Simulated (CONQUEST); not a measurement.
Converge calculation of GaAs

GaAs (P1, 8 atoms in the cell), computed with Kohn-Sham DFT of a periodic cell, PBE, PseudoDojo NC PBE, no spin polarisation (CONQUEST 1.3).

The structure derives from a Materials Project entry. It belongs to a series of runs on one base structure; here: grid_cutoff = 220.

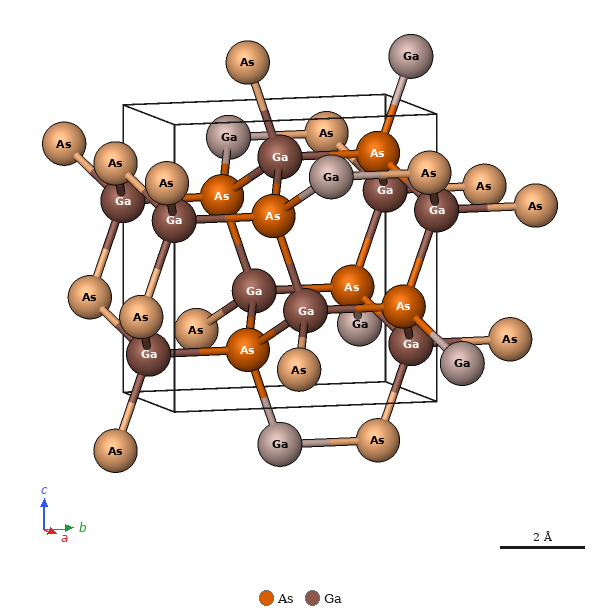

*The structure (ball-and-stick view of the cell of the calculation, seen slightly off an axis; neighbours outside the cell are drawn fainter).*

Near neighbours in the crystal (not all of them lie inside the picture): As has 4 Ga at 2.43 to 2.48 Å; Ga has 4 As at 2.43 to 2.48 Å.

**Input file**
```
IO.Title GaAs
IO.Coordinates coords.dat
IO.FractionalAtomicCoords T
IO.Iprint 2
IO.Iprint_init 1
General.NumberOfSpecies 2
General.PseudopotentialType hamann
AtomMove.TypeOfRun static
AtomMove.FullStress T
Grid.GridCutoff 220
DM.SolutionMethod diagon
Diag.MPMesh T
Diag.GammaCentred T
Diag.MPMeshX 3
Diag.MPMeshY 2
Diag.MPMeshZ 2
Diag.kT 0.00183747
minE.SCTolerance 1e-6
SC.MaxIters 100
IO.AtomChargeOutput T
%block ChemicalSpeciesLabel
1 74.920 As
2 69.720 Ga
%endblock
```

Machine: 1 thread of AMD EPYC (Zen 3), 24 GiB of memory available, shared host.

Launch command:
```bash
OMP_NUM_THREADS=1 Conquest
```

**Output**
```
Simulation cell dimensions:     7.5468 a0 x    12.4459 a0 x    13.0714 a0

      Atomic coordinates (a0)
         Atom         X         Y         Z  Species
            1    0.0143   10.8641    4.3844        1
            2    3.7877   10.8641   10.9201        1
            3    0.0337    4.6830    8.7390        1
            4    3.8071    4.6830    2.2033        1
            5    0.0163    6.2140    4.3758        2
            6    3.7897    6.2140   10.9115        2
            7    3.7468   12.4410    2.1763        2
            8    7.5202   12.4410    8.7120        2

         Monkhorst-Pack mesh:   3 x   2 x   2 gamma-centred
        This calculation includes non-local pseudopotentials,
         with a maximum core radius of      8.05697590

    Job title: GaAs
    Job to be run: static calculation

    Ground state search:
      Support functions represented with PAO basis
      1:1 PAO to SF mapping
      Non-spin-polarised electrons
      Solving for the K matrix using diagonalisation
      Using Fermi-Dirac smearing

    Integration grid size:     60 x   96 x   96

    Integration grid spacing:  0.126 a0 x 0.130 a0 x 0.136 a0

    Number of species:  2
    --------------------------------------------------------
    |   #  mass (au)  Charge (e)  SF Rad (a0)  NSF  Label  |
    --------------------------------------------------------
    |   1     74.920      15.000        7.217   18  As     |
    |   2     69.720      13.000        8.306   18  Ga     |
    --------------------------------------------------------
          SCF tolerance:                 0.00000100
          SCF iterations:               100

    The functional used will be GGA PBE96

           radial cut-off to be used is taken to be max PAO cut-off radius for this species:    6.962356

           greatest ang. mom. for making density from PAOs:  2

           radial cut-off to be used is taken to be max PAO cut-off radius for this species:    8.056976

           greatest ang. mom. for making density from PAOs:  2
    Minimum blocs/proc is     8640. Maximum blocs/proc is     8640
    set_atom_dens: In set_atomic_density, electrons :     112.000000000000
 matrix_size & matrix_size_padH =          144         144

    Screened ion int: energy:    -570.778939319093 Ha

    new_SC_potl: Starting.  Tolerance:  0.10000E-05

    PulayMixSC: Starting Pulay mixing, A_up =  0.500 A_dn =  0.500
    PulayMixSC: Spin non-polarised calculation.
          Harris-Foulkes Energy            :      -730.186287999308547 Ha
          GroundState Energy (E-(1/2)TS)   :      -730.186289244597901 Ha
          Free Energy (E-TS)               :      -730.186290489887142 Ha
          DFT Total Energy                 :      -730.122105418305182 Ha
          Total number of electrons        :       111.999999999998664
    PulayMixSC: Pulay iteration     1 residual:              0.12486E-02
          Harris-Foulkes Energy            :      -730.153466555906675 Ha
          GroundState Energy (E-(1/2)TS)   :      -730.153483729814411 Ha
          Free Energy (E-TS)               :      -730.153500903722147 Ha
          DFT Total Energy                 :      -730.151322912419914 Ha
          Total number of electrons        :       112.000046648717955
    PulayMixSC: Pulay iteration     2 residual:              0.45642E-03
          Harris-Foulkes Energy            :      -730.151979381438764 Ha
          GroundState Energy (E-(1/2)TS)   :      -730.151994059081971 Ha
          Free Energy (E-TS)               :      -730.152008736725293 Ha
          DFT Total Energy                 :      -730.151844289409496 Ha
          Total number of electrons        :       112.000074035649249
    PulayMixSC: Pulay iteration     3 residual:              0.15546E-03
          Harris-Foulkes Energy            :      -730.151909371117085 Ha
          GroundState Energy (E-(1/2)TS)   :      -730.151924877582019 Ha
          Free Energy (E-TS)               :      -730.151940384046952 Ha
          DFT Total Energy                 :      -730.151864722390314 Ha
          Total number of electrons        :       112.000088181950773
    PulayMixSC: Pulay iteration     4 residual:              0.28975E-04
          Harris-Foulkes Energy            :      -730.151919760439341 Ha
          GroundState Energy (E-(1/2)TS)   :      -730.151934966898239 Ha
          Free Energy (E-TS)               :      -730.151950173357022 Ha
          DFT Total Energy                 :      -730.151840581670854 Ha
          Total number of electrons        :       112.000089958456115
    PulayMixSC: Pulay iteration     5 residual:              0.15807E-04
          Harris-Foulkes Energy            :      -730.151898630048549 Ha
          GroundState Energy (E-(1/2)TS)   :      -730.151913797737620 Ha
          Free Energy (E-TS)               :      -730.151928965426805 Ha
          DFT Total Energy                 :      -730.151898523991122 Ha
          Total number of electrons        :       112.000090239954659
    PulayMixSC: Pulay iteration     6 residual:              0.23627E-05
          Harris-Foulkes Energy            :      -730.151898298867195 Ha
          GroundState Energy (E-(1/2)TS)   :      -730.151913439997088 Ha
          Free Energy (E-TS)               :      -730.151928581127095 Ha
          DFT Total Energy                 :      -730.151898292266310 Ha
          Total number of electrons        :       112.000091245354412
    PulayMixSC: Pulay iteration     7 residual:              0.77347E-06
    PulayMixSC: Reached SCF tolerance of  0.77347E-06 after      7 iterations
      | Number of electrons      =       112.000091
      |* band energy as 2Tr[K.H] =      -100.110490269242661 Ha
      |  screened ion-ion energy =      -570.778939319092956 Ha
      |  Ha correction           =         1.369617504027542 Ha
      |  XC correction           =       -60.632078257224450 Ha
      | GS Energy as E-(1/2)TS   =      -730.151913439997088 Ha
      | Free Energy as E-TS      =      -730.151928581127095 Ha
      |* Harris-Foulkes energy   =      -730.151898298867195 Ha
      |* DFT total energy        =      -730.151898292266310 Ha
      |  estimated accuracy      =        -0.000000006600885 Ha

    force: Forces on atoms (Ha/a0)
    force:  Atom   X              Y              Z
    force:     1  -0.0038924644   0.0000576230  -0.0025298365
    force:     2  -0.0038924644   0.0000576230  -0.0025298365
    force:     3  -0.0021619429  -0.0053345669  -0.0010967804
    force:     4  -0.0021619429  -0.0053345669  -0.0010967804
    force:     5   0.0018631957   0.0023300004   0.0014031943
    force:     6   0.0018631957   0.0023300004   0.0014031943
    force:     7   0.0040716463   0.0029191995   0.0021695962
    force:     8   0.0040716463   0.0029191995   0.0021695962

    force: Maximum force :        0.00533457(Ha/a0) on atom         4 in y direction
    force: Force Residual:        0.00491339 Ha/a0
    force: Total stress:         -5.03913941    -0.27635945     0.12604123 GPa
                            -0.27635945    -2.52613756    -0.16143341
                             0.12604123    -0.16143341    -2.96236792
    force: Average pressure:      3.50921497 GPa

    force: Finished force
    get_E_and_F: Change in energy during last step of electronic optimisation:  0.33118E-06

    BIBLIOGRAPHY: Please consider citing the following references in the conquest.bib file

    CONQUEST:         Bowler2002pt, Miyazaki2004, Nakata2020
    Basis:            Bowler2019
    DM:               Bowler:2006xr
    Pseudopotentials: Hamann2013, Bowler2019
    XC functional:    Perdew1996
```

**File coords.dat**
```
    7.5467921912     0.0000000000     0.0000000000
    0.0000000000    12.4459425960     0.0000000000
    0.0000000000     0.0000000000    13.0714275095
8
  0.0018950000   0.8729010000   0.3354210000 1 T T T
  0.5018950000   0.8729010000   0.8354210000 1 T T T
  0.0044660000   0.3762710000   0.6685560000 1 T T T
  0.5044660000   0.3762710000   0.1685560000 1 T T T
  0.0021595000   0.4992810000   0.3347575000 2 T T T
  0.5021595000   0.4992810000   0.8347575000 2 T T T
  0.4964715000   0.9996040000   0.1664895000 2 T T T
  0.9964715000   0.9996040000   0.6664895000 2 T T T
```

**Key numbers**

```csv
quantity,value
outcome,converged
space group (tolerance 0.01 Å),P1 (1)
electrons treated,112
free energy,−19868.4461 eV
Fermi energy of the self-consistent step,−4.504 eV
gap on the k-point mesh,0.50 eV
pressure,3.51 GPa
largest force (length of the vector),0.301 eV/Å
wall time,4.1 min
peak memory,4.5 GiB
```

**Remarks**

Settings chosen away from the usual ones: grid_cutoff = 220. The settings depart from the standard set-up of this series, which can bear on the numbers.
